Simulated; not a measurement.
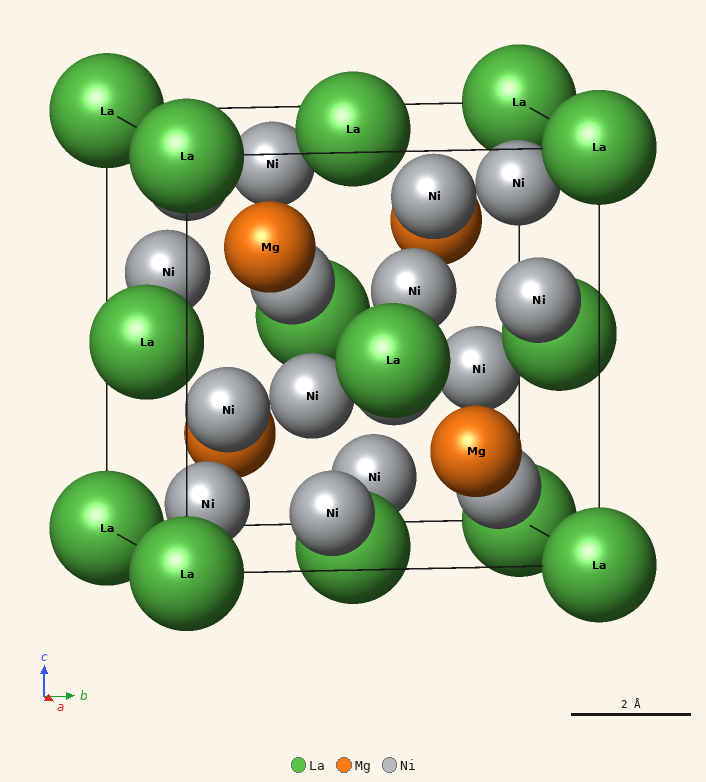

Fig. 1: The starting structure (spheres-only view of the cell 4 times as large as that of the calculation, set on its symmetry axes, seen slightly off an axis). An atom can appear more than once, as a periodic image.

## Geometry relaxation, with input and output: LaMgNi4 (part 1 of 2)

System: LaMgNi4 (F-43m, 6 atoms in the cell).
Method: DFT, PBEsol, plane waves, PAW, no spin polarisation.

The structure derives from a Materials Project entry.

**The program's output**
```
Engine: dft, aarch64-unknown-linux-gnu
Pseudopotentials: kind: paw
Pseudopotential: La, paw, valence charge 11, recommended cutoff 420 eV (normal), La.paw
Pseudopotential: Mg, paw, valence charge 10, recommended cutoff 420 eV (normal), Mg.paw
Pseudopotential: Ni, paw, valence charge 18, recommended cutoff 420 eV (normal), Ni.paw
Functional definition: PBEsol
  exchange = pbesol_x
  correlation = pbesol_c
Crystal: 6 atoms, lattice volume = 89.359 Å³
Basis set: ecut = 420 eV, 1807 PW (Γ), exchange–correlation on 72×72×72 points (8 copies of the dense FFT grid, shifted against one another)
Bands: 56, of which v1, the nominal top of the filled ones, is band 47 counted from 1 (46 counted from 0)
Symmetry: 24 space group operations
Space group: F-43m (ITA 216), of the structure as read, at distance tolerance 4.5e-5 Å
k-points: 29 of 512 (time reversal used)
Non-local potential: La, projectors of the file, l = 0: 3, l = 1: 2, l = 2: 2, l = 3: 3
Non-local potential: Mg, projectors of the file, l = 0: 3, l = 1: 2, l = 2: 1
Non-local potential: Ni, projectors of the file, l = 0: 3, l = 1: 2, l = 2: 3, l = 3: 1
PAW form: soft (Blöchl's): semilocal exchange-correlation on the pseudo side does not see the compensation charge
PAW frozen core: La, regenerated for the run's functional, and the local potential with it (the file was generated under x = pbe(κ = 0.804, μ = 0.2195149727645171), c = pbe(β = 0.06672455060314922))
PAW frozen core: Mg, regenerated for the run's functional, and the local potential with it (the file was generated under x = pbe(κ = 0.804, μ = 0.2195149727645171), c = pbe(β = 0.06672455060314922))
PAW frozen core: Ni, regenerated for the run's functional, and the local potential with it (the file was generated under x = pbe(κ = 0.804, μ = 0.2195149727645171), c = pbe(β = 0.06672455060314922))
PAW one-centre angular grid: La, 590 points (default); XC on 64 Gauss nodes
PAW one-centre angular grid: Mg, 110 points (default); XC on 64 Gauss nodes
PAW one-centre angular grid: Ni, 590 points (default); XC on 64 Gauss nodes
Initial density: superposition of atomic densities (neutral atoms: chi_scale 0, normalization atom), corrected by the library's trained network
Initial wavefunctions: pseudopotential atomic-orbital guess
Functional: x = pbesol(κ = 0.804, μ = 0.12345679012345678), c = pbesol(β = 0.046)
SCF iter   1: F=—  HF=-31295.026024 eV  |F-HF|=—  |Δ(HF+E_count)|=         —  Δρ=3.05e-2  dr2=5.93e-1  ethr=1.77e-3  ⟨swp⟩=5.7  Hψ=5406  notcnv=0  defer=13
preconditioner: resta → none: no Penn estimate of ε∞ (the spectrum reads as a metal's), so the residual is mixed unfiltered; type scf.mixing.eps_inf to filter at a value of your own  [metal: Δε(μ)=0.009 eV  Ē_g=5.839 eV  σ=0.050 eV  W_gap=0.10  ℏωp=28.1 eV]
SCF iter   2: F=—  HF=-31295.889850 eV  |F-HF|=—  |Δ(HF+E_count)|=   8.64e-1  Δρ=1.14e-1  dr2=9.22e0  ethr=6.38e-4  ⟨swp⟩=3.0  Hψ=3489  notcnv=0  defer=129  recentre
preconditioner: resta → Resta (q_TF=auto, 2.747 Å⁻¹)  ε∞=19.7, the Penn estimate 19.721172726568735  [insulator: Δε(μ)=0.065 eV  Ē_g=6.483 eV  σ=0.050 eV  W_gap=0.61  ℏωp=28.1 eV]
SCF iter   3: F=—  HF=-31294.969890 eV  |F-HF|=—  |Δ(HF+E_count)|=   9.20e-1  Δρ=3.32e-3  dr2=3.82e-3  ethr=6.38e-4  ⟨swp⟩=4.4  Hψ=3358  notcnv=0  defer=136
SCF iter   4: F=—  HF=-31294.968156 eV  |F-HF|=—  |Δ(HF+E_count)|=   1.73e-3  Δρ=5.81e-4  dr2=2.46e-4  ethr=4.10e-6  ⟨swp⟩=2.2  Hψ=3100  notcnv=0  defer=130
SCF iter   5: F=—  HF=-31294.968116 eV  |F-HF|=—  |Δ(HF+E_count)|=   3.99e-5  Δρ=8.47e-4  dr2=5.32e-4  ethr=2.64e-7  ⟨swp⟩=2.0  Hψ=2383  notcnv=0  defer=130
SCF iter   6: F=—  HF=-31294.968070 eV  |F-HF|=—  |Δ(HF+E_count)|=   4.66e-5  Δρ=3.51e-4  dr2=1.00e-4  ethr=2.64e-7  ⟨swp⟩=2.0  Hψ=2202  notcnv=0  defer=130
SCF iter   7: F=—  HF=-31294.968051 eV  |F-HF|=—  |Δ(HF+E_count)|=   1.85e-5  Δρ=4.28e-5  dr2=2.03e-6  ethr=1.08e-7  ⟨swp⟩=2.0  Hψ=2268  notcnv=0  defer=130
SCF iter   8: F=—  HF=-31294.968049 eV  |F-HF|=—  |Δ(HF+E_count)|=   1.90e-6  Δρ=4.46e-5  dr2=1.70e-6  ethr=2.18e-9  ⟨swp⟩=2.2  Hψ=2483  notcnv=0  defer=127
SCF iter   9: F=-31294.968049 eV  HF=-31294.968049 eV  |F-HF|=1.74e-8  |Δ(HF+E_count)|=   2.20e-7  Δρ=3.30e-6  dr2=2.09e-8  ethr=1.08e-10  ⟨swp⟩=9.3  Hψ=7683  notcnv=0
SCF 1 converged in 9 iterations: F = -31294.968049 eV  dr2 = 2.09e-8
  greatest PAW one-centre occupation: 1.001 electrons in one spin orbital (limit 2), on the Ni atom at site 5 (counted from 0), in its partial waves of l = 1
relax step   1: F+E_penalty+E_count = -31294.96804903 eV  Δ(F+E_penalty+E_count) = +0.000e0 eV  max|allowed force component| = 7.516e-3 eV/Å  Δτ_max = 0.0000 Å  P = -3.428 GPa  Ω = 89.359 Å³  (9 SCF iters, dr2 threshold 1.00e-7 eV, accepted)
Crystal: 6 atoms, lattice volume = 86.834 Å³
Basis set: ecut = 420 eV, 1687 PW (Γ), exchange–correlation on 72×72×72 points (8 copies of the dense FFT grid, shifted against one another)
Initial density: handed on by an earlier stage of this run
Initial wavefunctions: those handed on with the density
iter 1 solved again at ethr=4.00e-5 eV; its pass at ethr=3.10e-3 eV (dr2=3.72e-2 eV) is discarded
SCF iter   1: F=—  HF=-31295.000946 eV  |F-HF|=—  |Δ(HF+E_count)|=         —  Δρ=7.67e-3  dr2=3.70e-2  ethr=4.00e-5  ⟨swp⟩=2.0  Hψ=8450  notcnv=0
preconditioner: resta → none: no Penn estimate of ε∞ (the spectrum reads as a metal's), so the residual is mixed unfiltered; type scf.mixing.eps_inf to filter at a value of your own  [metal: Δε(μ)=0.003 eV  Ē_g=6.024 eV  σ=0.050 eV  W_gap=0.04  ℏωp=28.5 eV]
SCF iter   2: F=—  HF=-31295.049951 eV  |F-HF|=—  |Δ(HF+E_count)|=   4.90e-2  Δρ=2.85e-2  dr2=5.54e-1  ethr=3.98e-5  ⟨swp⟩=3.3  Hψ=3337  notcnv=0  recentre
SCF iter   3: F=—  HF=-31294.997515 eV  |F-HF|=—  |Δ(HF+E_count)|=   5.24e-2  Δρ=2.24e-3  dr2=3.08e-3  ethr=3.98e-5  ⟨swp⟩=2.7  Hψ=2937  notcnv=0  defer=121
SCF iter   4: F=—  HF=-31294.997108 eV  |F-HF|=—  |Δ(HF+E_count)|=   4.06e-4  Δρ=2.03e-4  dr2=2.16e-5  ethr=3.31e-6  ⟨swp⟩=2.1  Hψ=2058  notcnv=0  defer=122
SCF iter   5: F=—  HF=-31294.997081 eV  |F-HF|=—  |Δ(HF+E_count)|=   2.77e-5  Δρ=1.73e-4  dr2=2.10e-5  ethr=2.32e-8  ⟨swp⟩=2.0  Hψ=2734  notcnv=0  defer=122
SCF iter   6: F=—  HF=-31294.997081 eV  |F-HF|=—  |Δ(HF+E_count)|=   1.12e-7  Δρ=1.42e-4  dr2=1.11e-5  ethr=2.26e-8  ⟨swp⟩=1.4  Hψ=1530  notcnv=0  defer=122
SCF iter   7: F=-31294.997080 eV  HF=-31294.997080 eV  |F-HF|=2.78e-7  |Δ(HF+E_count)|=   7.54e-7  Δρ=2.75e-5  dr2=3.80e-7  ethr=6.45e-10  ⟨swp⟩=9.2  Hψ=7845  notcnv=0
SCF 2 converged in 7 iterations: F = -31294.997080 eV  dr2 = 3.80e-7
  greatest PAW one-centre occupation: 1.001 electrons in one spin orbital (limit 2), on the Ni atom at site 2 (counted from 0), in its partial waves of l = 1
relax step   2: F+E_penalty+E_count = -31294.99707989 eV  Δ(F+E_penalty+E_count) = -2.903e-2 eV  max|allowed force component| = 1.963e-3 eV/Å  Δτ_max = 0.0024 Å  P = -0.111 GPa  Ω = 86.834 Å³  energy of the carried Pulay correction = +3.962e-4 eV  (7 SCF iters, dr2 threshold 6.00e-7 eV, accepted)
Crystal: 6 atoms, lattice volume = 86.754 Å³
iter 1 solved again at ethr=3.74e-8 eV; its pass at ethr=3.10e-3 eV (dr2=3.48e-5 eV) is discarded
SCF iter   1: F=—  HF=-31294.997123 eV  |F-HF|=—  |Δ(HF+E_count)|=         —  Δρ=2.24e-4  dr2=3.17e-5  ethr=3.74e-8  ⟨swp⟩=2.0  Hψ=6891  notcnv=0
preconditioner: resta → none: no Penn estimate of ε∞ (the spectrum reads as a metal's), so the residual is mixed unfiltered; type scf.mixing.eps_inf to filter at a value of your own  [metal: Δε(μ)=0.001 eV  Ē_g=6.046 eV  σ=0.050 eV  W_gap=0.01  ℏωp=28.5 eV]
SCF iter   2: F=—  HF=-31294.997174 eV  |F-HF|=—  |Δ(HF+E_count)|=   5.14e-5  Δρ=8.70e-4  dr2=5.17e-4  ethr=3.41e-8  ⟨swp⟩=2.0  Hψ=2828  notcnv=0
SCF iter   3: F=—  HF=-31294.997116 eV  |F-HF|=—  |Δ(HF+E_count)|=   5.84e-5  Δρ=4.12e-5  dr2=1.32e-6  ethr=3.41e-8  ⟨swp⟩=2.6  Hψ=2823  notcnv=0
SCF iter   4: F=—  HF=-31294.997120 eV  |F-HF|=—  |Δ(HF+E_count)|=   4.46e-6  Δρ=7.82e-6  dr2=5.28e-8  ethr=1.42e-9  ⟨swp⟩=2.0  Hψ=2843  notcnv=0
SCF iter   5: F=—  HF=-31294.997120 eV  |F-HF|=—  |Δ(HF+E_count)|=  2.84e-10  Δρ=8.63e-6  dr2=4.39e-8  ethr=3.29e-11  ⟨swp⟩=5.5  Hψ=5988  notcnv=0
SCF iter   6: F=-31294.997120 eV  HF=-31294.997120 eV  |F-HF|=5.73e-9  |Δ(HF+E_count)|=  9.57e-10  Δρ=2.77e-6  dr2=6.46e-9  ethr=3.29e-11  ⟨swp⟩=3.0  Hψ=5848  notcnv=0
SCF 3 converged in 6 iterations: F = -31294.997120 eV  dr2 = 6.46e-9
relax step   3: F+E_penalty+E_count = -31294.99712045 eV  Δ(F+E_penalty+E_count) = -4.056e-5 eV  max|allowed force component| = 1.447e-3 eV/Å  Δτ_max = 0.0000 Å  P = +0.003 GPa  Ω = 86.754 Å³  energy of the carried Pulay correction = +4.090e-4 eV  (6 SCF iters, dr2 threshold 3.06e-8 eV, accepted)
Initial wavefunctions: pseudopotential atomic-orbital guess (no wavefunctions were taken with the density)
iter 1 solved again at ethr=1.38e-7 eV; its pass at ethr=3.10e-3 eV (dr2=1.28e-4 eV) is discarded
SCF iter   1: F=—  HF=-31294.996698 eV  |F-HF|=—  |Δ(HF+E_count)|=         —  Δρ=3.34e-5  dr2=1.33e-7  ethr=1.38e-7  ⟨swp⟩=4.0  Hψ=9854  notcnv=0
preconditioner: resta → none: no Penn estimate of ε∞ (the spectrum reads as a metal's), so the residual is mixed unfiltered; type scf.mixing.eps_inf to filter at a value of your own  [metal: Δε(μ)=0.002 eV  Ē_g=6.046 eV  σ=0.050 eV  W_gap=0.02  ℏωp=28.5 eV]
SCF iter   2: F=—  HF=-31294.996696 eV  |F-HF|=—  |Δ(HF+E_count)|=   1.60e-6  Δρ=7.57e-5  dr2=3.92e-6  ethr=1.43e-10  ⟨swp⟩=3.0  Hψ=3565  notcnv=0
SCF iter   3: F=—  HF=-31294.996696 eV  |F-HF|=—  |Δ(HF+E_count)|=   6.79e-8  Δρ=7.87e-5  dr2=4.11e-6  ethr=1.43e-10  ⟨swp⟩=2.0  Hψ=2975  notcnv=0
SCF iter   4: F=—  HF=-31294.996696 eV  |F-HF|=—  |Δ(HF+E_count)|=   3.61e-7  Δρ=2.13e-5  dr2=2.69e-7  ethr=1.43e-10  ⟨swp⟩=2.0  Hψ=2883  notcnv=0
SCF iter   5: F=—  HF=-31294.996696 eV  |F-HF|=—  |Δ(HF+E_count)|=   2.09e-8  Δρ=4.85e-6  dr2=1.23e-8  ethr=1.43e-10  ⟨swp⟩=2.1  Hψ=2098  notcnv=0
SCF iter   6: F=—  HF=-31294.996696 eV  |F-HF|=—  |Δ(HF+E_count)|=  1.78e-10  Δρ=1.23e-6  dr2=7.17e-10  ethr=1.32e-11  ⟨swp⟩=1.9  Hψ=1791  notcnv=0
SCF iter   7: F=-31294.996696 eV  HF=-31294.996696 eV  |F-HF|=1.09e-11  |Δ(HF+E_count)|=  7.28e-12  Δρ=1.59e-7  dr2=1.28e-11  ethr=1.00e-12  ⟨swp⟩=4.0  Hψ=6618  notcnv=0
SCF 4 converged in 7 iterations: F = -31294.996696 eV  dr2 = 1.28e-11
  greatest PAW one-centre occupation: 1.001 electrons in one spin orbital (limit 2), on the Ni atom at site 3 (counted from 0), in its partial waves of l = 1
relax step   4: F+E_penalty+E_count = -31294.99669589 eV  Δ(F+E_penalty+E_count) = +4.246e-4 eV  max|allowed force component| = 1.406e-3 eV/Å  Δτ_max = 0.0000 Å  P = +0.008 GPa  Ω = 86.754 Å³  stress off target by 8.17e-3 GPa  SCF on the basis re-selected at this cell (its energy is not comparable with the rows above)  (7 SCF iters)
```

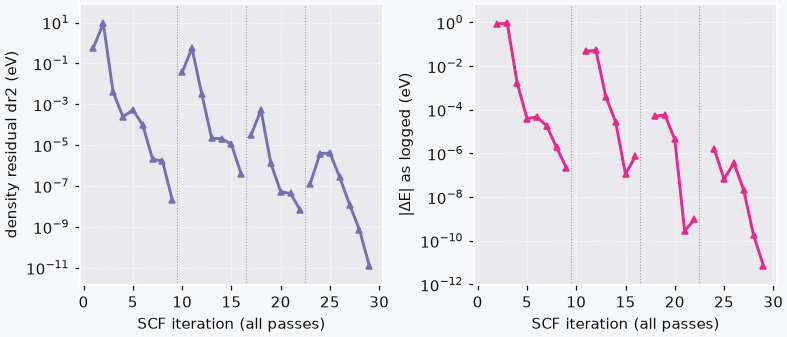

Fig. 2: Convergence of the self-consistent field: density residual dr2 and size of the energy change against the SCF iteration. The dotted lines part the SCF passes of the relaxation: geometry steps, rejected trials and re-solves on a re-selected basis. The passes take 9, 7, 6 and 7 iterations.

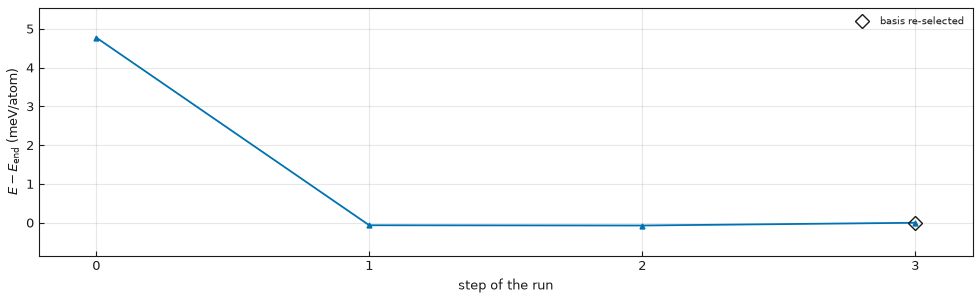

Fig. 3: Progress of the relaxation, step by step (the first geometry is step 0 here and step 1 in the log).

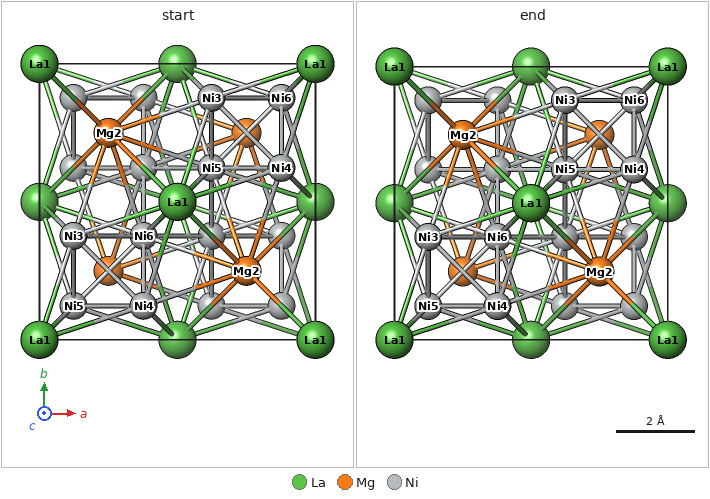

Fig. 4: Before (left) and after (right) the relaxation, at one scale (ball-and-stick view of the cell 4 times as large as that of the calculation, set on its symmetry axes, along the c axis). After 2 geometry steps the energy has fallen by 4.8 meV per atom. The largest force component goes from 0.0075 to 0.0014 eV/Å. The pressure goes from −3.43 to 0.01 GPa. The atoms keep their places relative to the cell (all moves are under 0.005 Å). The drawn cell changes as follows: a = b = c 7.097 → 7.027 Å (−1.0 %); the volume changes by −2.9 %. Among the contacts that change: La1–Mg2 3.073 → 3.043 Å, La1–Ni3 2.946 → 2.917 Å, Ni3–Ni4 2.545 → 2.516 Å, Mg2–Ni3 2.938 → 2.910 Å. The space group stays F-43m (No. 216). A last SCF at the same geometry on a re-selected plane-wave basis shifts the energy by +0.1 meV per atom. (Atoms are counted from 1 in the order of the input.)

Timing: the run behind this (6 atoms in its input) needed 11 s of wall time on 8 threads of Arm Neoverse V1, with a peak memory of 0.63 GiB. Launch command: `dft run input.yaml --threads 8 --pin off --max-ram 14336MiB --backend cpu --events-out ev --progress --plain --runs-dir out`. The host was shared with other jobs. The program was a development build.
